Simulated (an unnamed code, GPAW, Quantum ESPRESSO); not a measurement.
# Angle-resolved view of monolayer T-VS2, part 6 of 8

Wanted: the bands by layer, the work function or ionisation potential, and valence spectra of monolayer T-VS2.

unnamed code, Quantum ESPRESSO 7.5 and GPAW 26.7.0; DFT, PBEsol, plane-wave PAW, default files, scalar-relativistic (the session's first sound run).

So far, work function, upper face (eV): step 3 (relaxation, PBEsol) 5.49; step 4 (bands by layer, PBEsol) 5.47; step 6 (Quantum ESPRESSO: planar potential) 5.47.

## Step 8: Quantum ESPRESSO: bands

Level of this step: DFT, PBEsol, plane waves, ultrasoft GBRV pseudopotentials, scalar-relativistic (Quantum ESPRESSO).

The bands are solved at chosen points on the fixed potential, and their plane-wave coefficients give each state's share by layer.

File bands.in:

```
&control
  calculation = 'bands'
  prefix = 'pes'
  outdir = './tmp'
  pseudo_dir = './pp'
  verbosity = 'high'
/
&system
  ibrav = 0
  nat = 3
  ntyp = 2
  ecutwfc = 40.0
  ecutrho = 200.0
  occupations = 'smearing'
  nbnd = 21
  smearing = 'fd'
  degauss = 0.00367
  nspin = 2
  starting_magnetization(2) = 0.154
/
&electrons
  conv_thr = 1.8e-08
  mixing_beta = 0.3
  electron_maxstep = 120
  mixing_mode = 'local-TF'
  diago_full_acc = .true.
/
ATOMIC_SPECIES
S 32.0600 s_pbesol_v1.4.uspp.F.UPF
V 50.9415 v_pbesol_v1.4.uspp.F.UPF
CELL_PARAMETERS angstrom
 3.089636977 0.000000000 -0.000000000
 -1.544818489 2.675704111 0.000000000
 -0.000000000 -0.000000000 17.840477926
ATOMIC_POSITIONS crystal
S 0.333333333 0.666666667 0.582808155
V -0.000000000 0.000000000 0.500000000
S 0.666666667 0.333333333 0.417191845
K_POINTS crystal
48
 0.33333333 0.33333333 0.00000000 1
 0.31666667 0.31666667 0.00000000 1
 0.30000000 0.30000000 0.00000000 1
 0.28333333 0.28333333 0.00000000 1
 0.26666667 0.26666667 0.00000000 1
 0.25000000 0.25000000 0.00000000 1
 ! [... 40 more points ...]
 0.36666667 0.26666667 0.00000000 1
 0.35000000 0.30000000 0.00000000 1
```

Launch:

```console
OMP_NUM_THREADS=1 mpirun -n 4 pw.x -nk 4 -in bands.in > bands.out
```

The program printed:

```text
[banner, memory and clock lines left out]
Program PWSCF v.7.5 starts

          URL

     Atomic positions and unit cell read from directory:
     ./tmp/pes.save/

     Message from routine setup:
     using ibrav=0 with symmetry is DISCOURAGED, use correct ibrav instead

     G-vector sticks info

     bravais-lattice index     =            0
     lattice parameter (alat)  =       5.8386  a.u.
     unit-cell volume          =     995.2877 (a.u.)^3
     number of atoms/cell      =            3
     number of atomic types    =            2
     number of electrons       =        25.00
     number of Kohn-Sham states=           21
     kinetic-energy cutoff     =      40.0000  Ry
     charge density cutoff     =     200.0000  Ry
     Exchange-correlation= SLA  PW   PSX  PSC
                           (   1   4  10   8   0   0   0)

     celldm(1)=   5.838568  celldm(2)=   0.000000  celldm(3)=   0.000000
     celldm(4)=   0.000000  celldm(5)=   0.000000  celldm(6)=   0.000000

     crystal axes: (cart. coord. in units of alat)
               a(1) = (   1.000000   0.000000  -0.000000 )
               a(2) = (  -0.500000   0.866025   0.000000 )
               a(3) = (  -0.000000  -0.000000   5.774296 )

     reciprocal axes: (cart. coord. in units 2 pi/alat)
               b(1) = (  1.000000  0.577350  0.000000 )
               b(2) = (  0.000000  1.154701  0.000000 )
               b(3) = (  0.000000  0.000000  0.173181 )

     PseudoPot. # 1 for S  read from file:
     ./pp/s_pbesol_v1.4.uspp.F.UPF
     Pseudo is Ultrasoft + core correction, Zval =  6.0
     Generated by new atomic code, or converted to UPF format
     Using radial grid of  907 points,  6 beta functions with:
                l(1) =   0
                l(2) =   0
                l(3) =   1
                l(4) =   1
                l(5) =   2
                l(6) =   2
     Q(r) pseudized with  8 coefficients,  rinner =    1.300   1.300   1.300
                                                       1.300   1.300

     PseudoPot. # 2 for V  read from file:
     ./pp/v_pbesol_v1.4.uspp.F.UPF
     Pseudo is Ultrasoft + core correction, Zval = 13.0
     Generated by new atomic code, or converted to UPF format
     Using radial grid of  853 points,  6 beta functions with:
                l(1) =   0
                l(2) =   0
                l(3) =   1
                l(4) =   1
                l(5) =   2
                l(6) =   2
     Q(r) pseudized with  8 coefficients,  rinner =    1.100   1.100   1.100
                                                       1.100   1.100

     atomic species   valence    mass     pseudopotential
     S                 6.00    32.06000     S ( 1.00)
     V                13.00    50.94150     V ( 1.00)

     Starting magnetic structure
     atomic species   magnetization
     S               0.000
     V               0.154

     12 Sym. Ops., with inversion, found

                                    s                        frac. trans.

      isym =  1     identity

 cryst.   s( 1) = (     1          0          0      )
                  (     0          1          0      )
                  (     0          0          1      )

 cart.    s( 1) = (  1.0000000 -0.0000000  0.0000000 )
                  (  0.0000000  1.0000000  0.0000000 )
                  (  0.0000000  0.0000000  1.0000000 )

      isym =  2     180 deg rotation - cart. axis [1,0,0]

 cryst.   s( 2) = (     1          0          0      )
                  (    -1         -1          0      )
                  (     0          0         -1      )

 cart.    s( 2) = (  1.0000000  0.0000000  0.0000000 )
                  (  0.0000000 -1.0000000  0.0000000 )
                  (  0.0000000  0.0000000 -1.0000000 )

      isym =  3     120 deg rotation - cryst. axis [0,0,1]

 cryst.   s( 3) = (     0          1          0      )
                  (    -1         -1          0      )
                  (     0          0          1      )

 cart.    s( 3) = ( -0.5000000 -0.8660254  0.0000000 )
                  (  0.8660254 -0.5000000  0.0000000 )
                  (  0.0000000  0.0000000  1.0000000 )

      isym =  4     120 deg rotation - cryst. axis [0,0,-1]

 cryst.   s( 4) = (    -1         -1          0      )
                  (     1          0          0      )
                  (     0          0          1      )

 cart.    s( 4) = ( -0.5000000  0.8660254  0.0000000 )
                  ( -0.8660254 -0.5000000  0.0000000 )
                  (  0.0000000  0.0000000  1.0000000 )

      isym =  5     180 deg rotation - cryst. axis [0,1,0]

 cryst.   s( 5) = (    -1         -1          0      )
[...]
cart.    s( 5) = ( -0.5000000 -0.8660254  0.0000000 )
[...]
isym =  6     180 deg rotation - cryst. axis [1,1,0]

 cryst.   s( 6) = (     0          1          0      )
[...]
cart.    s( 6) = ( -0.5000000  0.8660254  0.0000000 )
[...]
isym =  7     inversion

 cryst.   s( 7) = (    -1          0          0      )
[...]
cart.    s( 7) = ( -1.0000000  0.0000000  0.0000000 )
[...]
isym =  8     inv. 180 deg rotation - cart. axis [1,0,0]

 cryst.   s( 8) = (    -1          0          0      )
[...]
cart.    s( 8) = ( -1.0000000 -0.0000000  0.0000000 )
[...]
isym =  9     inv. 120 deg rotation - cryst. axis [0,0,1]

 cryst.   s( 9) = (     0         -1          0      )
[...]
cart.    s( 9) = (  0.5000000  0.8660254  0.0000000 )
[...]
isym = 10     inv. 120 deg rotation - cryst. axis [0,0,-1]

 cryst.   s(10) = (     1          1          0      )
[...]
cart.    s(10) = (  0.5000000 -0.8660254  0.0000000 )
[...]
isym = 11     inv. 180 deg rotation - cryst. axis [0,1,0]

 cryst.   s(11) = (     1          1          0      )
                  (     0         -1          0      )
                  (     0          0          1      )

 cart.    s(11) = (  0.5000000  0.8660254  0.0000000 )
                  (  0.8660254 -0.5000000  0.0000000 )
                  (  0.0000000  0.0000000  1.0000000 )

      isym = 12     inv. 180 deg rotation - cryst. axis [1,1,0]

 cryst.   s(12) = (     0         -1          0      )
                  (    -1          0          0      )
                  (     0          0          1      )

 cart.    s(12) = (  0.5000000 -0.8660254  0.0000000 )
                  ( -0.8660254 -0.5000000  0.0000000 )
                  (  0.0000000  0.0000000  1.0000000 )

   Cartesian axes

     site n.     atom                  positions (alat units)
[...]
k(   45) = (   0.4000000   0.2000000   0.0000000), wk =   0.0208333
        k(   46) = (   0.3833333   0.2333333   0.0000000), wk =   0.0208333
        k(   47) = (   0.3666667   0.2666667   0.0000000), wk =   0.0208333
        k(   48) = (   0.3500000   0.3000000   0.0000000), wk =   0.0208333

     Dense  grid:    47521 G-vectors     FFT dimensions: (  27,  27, 160)

     Smooth grid:    34017 G-vectors     FFT dimensions: (  24,  24, 135)

     Generating pointlists ...
     new r_m :   0.3092 (alat units)  1.8055 (a.u.) for type    1
     new r_m :   0.3092 (alat units)  1.8055 (a.u.) for type    2

     The potential is recalculated from file :
     ./tmp/pes.save/charge-density

     negative rho (up, down):  9.821E-04 1.270E-03
     Starting wfcs are   18 randomized atomic wfcs +    3 random wfcs

     Band Structure Calculation
     Davidson diagonalization with overlap

     Computing kpt #:     1  of    24 on this pool

     Computing kpt #:     2  of    24 on this pool

     Computing kpt #:     3  of    24 on this pool

     Computing kpt #:     4  of    24 on this pool

     Computing kpt #:     5  of    24 on this pool

     Computing kpt #:     6  of    24 on this pool

     Computing kpt #:     7  of    24 on this pool

     Computing kpt #:     8  of    24 on this pool

     Computing kpt #:     9  of    24 on this pool

     Computing kpt #:    10  of    24 on this pool

     Computing kpt #:    11  of    24 on this pool

     Computing kpt #:    12  of    24 on this pool

     Computing kpt #:    13  of    24 on this pool

     Computing kpt #:    14  of    24 on this pool

     Computing kpt #:    15  of    24 on this pool

     Computing kpt #:    16  of    24 on this pool

     Computing kpt #:    17  of    24 on this pool

     Computing kpt #:    18  of    24 on this pool

     Computing kpt #:    19  of    24 on this pool

     Computing kpt #:    20  of    24 on this pool

     Computing kpt #:    21  of    24 on this pool

     Computing kpt #:    22  of    24 on this pool

     Computing kpt #:    23  of    24 on this pool

     Computing kpt #:    24  of    24 on this pool

     ethr =  7.20E-11,  avg # of iterations = 53.8

     End of band structure calculation

 ------ SPIN UP ------------

          k = 0.3333 0.5774 0.0000 (  4266 PWs)   bands (ev):

   -64.8655 -38.9499 -38.9499 -38.7762 -12.4563 -12.4563  -5.5430  -5.5430
    -5.3898  -3.9784  -3.4085  -3.4085   0.6228   0.6251   0.6251   2.5729
     2.5729   6.7555   7.7534   7.7534   8.9401

          k = 0.3167 0.5485 0.0000 (  4268 PWs)   bands (ev):

   -64.8656 -38.9595 -38.9392 -38.7764 -12.4747 -12.4603  -5.6814  -5.5610
    -5.1931  -3.9796  -3.4044  -3.3936   0.5312   0.5686   0.7705   2.3789
     2.7716   6.7665   7.6516   7.7685   9.0706

          k = 0.3000 0.5196 0.0000 (  4278 PWs)   bands (ev):

   -64.8659 -38.9669 -38.9284 -38.7770 -12.5070 -12.5001  -5.8072  -5.5755
    -4.9244  -3.9786  -3.4331  -3.3174   0.4447   0.5203   0.8949   2.1955
     2.9663   6.8062   7.4374   7.8151   9.3655

          k = 0.2833 0.4907 0.0000 (  4282 PWs)   bands (ev):

   -64.8665 -38.9718 -38.9174 -38.7779 -12.5791 -12.5542  -5.8563  -5.5806
    -4.6465  -3.9623  -3.4991  -3.1934   0.3616   0.4812   0.9912   2.0389
     3.1364   6.8787   7.2255   7.8775   9.4447

          k = 0.2667 0.4619 0.0000 (  4274 PWs)   bands (ev):

   -64.8673 -38.9739 -38.9065 -38.7793 -12.6973 -12.6165  -5.8243  -5.5715
    -4.3705  -3.9192  -3.6008  -3.0360   0.2749   0.4508   1.0575   1.9226
     3.2624   6.9813   7.0653   7.9269   9.0237

          k = 0.2500 0.4330 0.0000 (  4280 PWs)   bands (ev):

   -64.8684 -38.9731 -38.8959 -38.7812 -12.8508 -12.6930  -5.7137  -5.5444
    -4.1199  -3.8429  -3.7182  -2.8557   0.1772   0.4278   1.0996   1.8507
     3.3289   6.9715   7.1002   7.9032   8.6928

          k = 0.2333 0.4041 0.0000 (  4286 PWs)   bands (ev):

   -64.8697 -38.9692 -38.8855 -38.7835 -13.0330 -12.7820  -5.5307  -5.4966
    -4.0374  -3.7316  -3.7098  -2.6610   0.0656   0.4110   1.1269   1.8187
     3.3302   6.9306   7.1781   7.7911   8.4519

          k = 0.2167 0.3753 0.0000 (  4270 PWs)   bands (ev):

   -64.8713 -38.9624 -38.8756 -38.7862 -13.2360 -12.8812  -5.4266  -5.2841
    -4.1915  -3.5862  -3.5071  -2.4596  -0.0546   0.4005   1.1421   1.8226
     3.2723   6.8971   7.0650   7.7907   8.1855

          k = 0.2000 0.3464 0.0000 (  4250 PWs)   bands (ev):

[...]
3.1692   6.7820   6.8085   7.7963   8.0415

          k = 0.1833 0.3175 0.0000 (  4254 PWs)   bands (ev):

[...]
3.0370   6.4599   6.6346   7.4925   8.2766

          k = 0.1667 0.2887 0.0000 (  4258 PWs)   bands (ev):

[...]
2.8907   6.1438   6.3994   7.1789   8.2185

          k = 0.1500 0.2598 0.0000 (  4244 PWs)   bands (ev):

[...]
2.7444   5.8479   6.1410   6.8859   8.0803

          k = 0.1333 0.2309 0.0000 (  4242 PWs)   bands (ev):

[...]
2.6140   5.5774   5.8849   6.6190   7.8950

          k = 0.1167 0.2021 0.0000 (  4228 PWs)   bands (ev):

[...]
2.5744   5.3350   5.6449   6.3801   7.6905

          k = 0.1000 0.1732 0.0000 (  4228 PWs)   bands (ev):

[...]
2.7496   5.1217   5.4288   6.1698   7.4868

          k = 0.0833 0.1443 0.0000 (  4214 PWs)   bands (ev):

[...]
2.9100   4.9385   5.2409   5.9885   7.2943

[...]
------ SPIN DOWN ----------

[...]
k = 0.4667 0.3464 0.0000 (  4256 PWs)   bands (ev):

[...]
3.5930   5.8021   6.2691   7.3882   8.2959

          k = 0.4500 0.3753 0.0000 (  4248 PWs)   bands (ev):

[...]
3.5592   6.0181   6.4141   7.8011   8.4832

          k = 0.4333 0.4041 0.0000 (  4234 PWs)   bands (ev):

[...]
3.5080   6.2646   6.5605   8.3249   8.6615

          k = 0.4167 0.4330 0.0000 (  4248 PWs)   bands (ev):

[...]
3.4361   6.5352   6.6820   8.5721   8.9043

          k = 0.4000 0.4619 0.0000 (  4258 PWs)   bands (ev):

   -64.5777 -38.7227 -38.6352 -38.4574 -12.6545 -12.4827  -6.3015  -5.5072
    -4.1868  -3.8316  -3.3893  -2.9977   0.1445   1.0492   1.3075   2.2902
     3.3399   6.7669   6.8268   8.3329   9.3955

          k = 0.3833 0.4907 0.0000 (  4258 PWs)   bands (ev):

   -64.5773 -38.7144 -38.6481 -38.4566 -12.5887 -12.4666  -6.1157  -5.4900
    -4.4854  -3.8992  -3.4339  -3.1100   0.3359   1.0295   1.2166   2.2904
     3.2168   6.8137   7.1332   8.1125   9.5524

          k = 0.3667 0.5196 0.0000 (  4256 PWs)   bands (ev):

   -64.5769 -38.7053 -38.6611 -38.4560 -12.5289 -12.4553  -5.9077  -5.4833
    -4.8204  -3.9405  -3.4120  -3.2194   0.5235   0.9823   1.1182   2.3732
     3.0665   6.8272   7.4401   7.9541   9.3691

          k = 0.3500 0.5485 0.0000 (  4268 PWs)   bands (ev):

   -64.5767 -38.6954 -38.6736 -38.4556 -12.4824 -12.4513  -5.6830  -5.4881
    -5.1312  -3.9586  -3.3761  -3.3061   0.7042   0.9185   1.0178   2.5184
     2.8922   6.8207   7.7085   7.8649   9.0907

     XML data file, pseudopotentials, collected wavefunctions

```

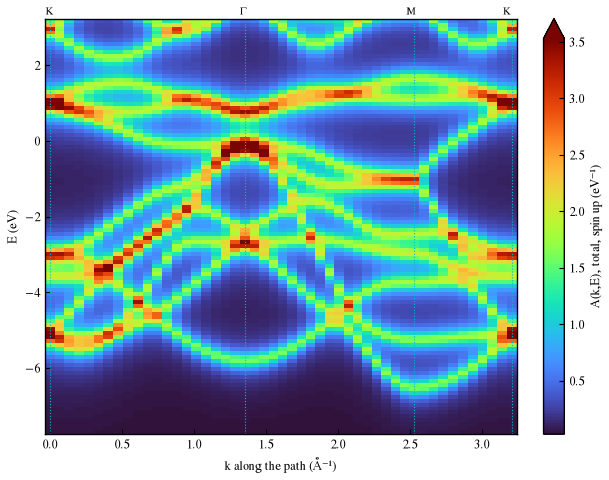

A(k,E), total, spin up over k along the path and E. Zero: Fermi level.

Peaks of A(k,E) at the labelled points: for each region the eleven nearest the zero at most, each over 6 % of that point's highest, and the highest may be left out; weight and spread sum the levels within three half widths or 0.3 eV, so near peaks share levels. Peaks of the spectral function, the first 40 of 49 rows:

```tsv
point	weight on	E (eV)	A (1/eV)	weight near the peak	rms spread of levels (eV)
K	total	-5.1	8.529	6	0.079
K	total	-3.58	4.037	4	0.281
K	total	-3	6.678	6	0.28
K	total	1.06	6.952	6	0.132
K	total	3.02	5.891	4	0.064
K	top	-5.1	2.445	1.734	0.081
K	top	-3.58	1.461	1.323	0.277
K	top	-3	1.879	1.877	0.292
K	top	1.08	0.819	0.673	0.12
K	top	3.02	1.06	0.724	0.064
K	middle	-5.12	1.33	0.891	0.067
K	middle	-3	1.825	1.209	0.134
K	middle	1.06	4.188	3.652	0.134
K	middle	3.02	2.728	1.845	0.064
Γ	total	-5.76	3.153	2	0.033
Γ	total	-2.66	7.055	6	0.155
Γ	total	0.04	7.214	6	0.138
Γ	total	0.78	7.058	5	0.235
Γ	top	-5.76	0.767	0.488	0.033
Γ	top	-2.62	1.219	1.2	0.162
Γ	top	-2.38	1.282	1.2	0.162
Γ	top	0.16	0.835	0.568	0.141
Γ	top	0.78	2.441	1.676	0.188
Γ	middle	-5.76	1.193	0.758	0.033
Γ	middle	-2.66	2.854	2.033	0.11
Γ	middle	0.02	3.761	3.309	0.135
M	total	-6.48	3.269	2	0.024
M	total	-5.24	3.37	2	0.007
M	total	-3.7	3.453	2	0.042
M	total	-2.94	3.844	4	0.249
M	total	-2.46	3.869	4	0.249
M	total	-1.02	5.602	4	0.104
M	total	1.38	2.968	4	0.32
M	total	1.62	2.906	4	0.32
M	top	-6.48	0.932	0.568	0.024
M	top	-5.24	1.171	0.706	0.007
M	top	-3.7	0.855	0.492	0.042
M	top	-2.94	0.904	1.051	0.246
M	top	-2.46	1.119	1.051	0.246
M	top	-1.02	1.519	1.039	0.092
```

Levels are drawn here with a half width of 0.2 eV, so heights of A(k,E) don't compare between steps with other widths.

(Continued in part 7 of 8.)

[Logs are printed without paths, hosts, clocks, repeated set-up lines and the standing remarks that a program may print on its own settings, such as how far it seeks lower states.]

[Hosts, paths, dates, database ids (printed as entryN), source tags and the programs' standing remarks are cut or masked in the printed files.]

[Maps of the electrostatic potential energy from the unnamed code leave out the sawtooth potential of an applied field or a dipole correction, so their vacuum need not be flat; work functions include it.]
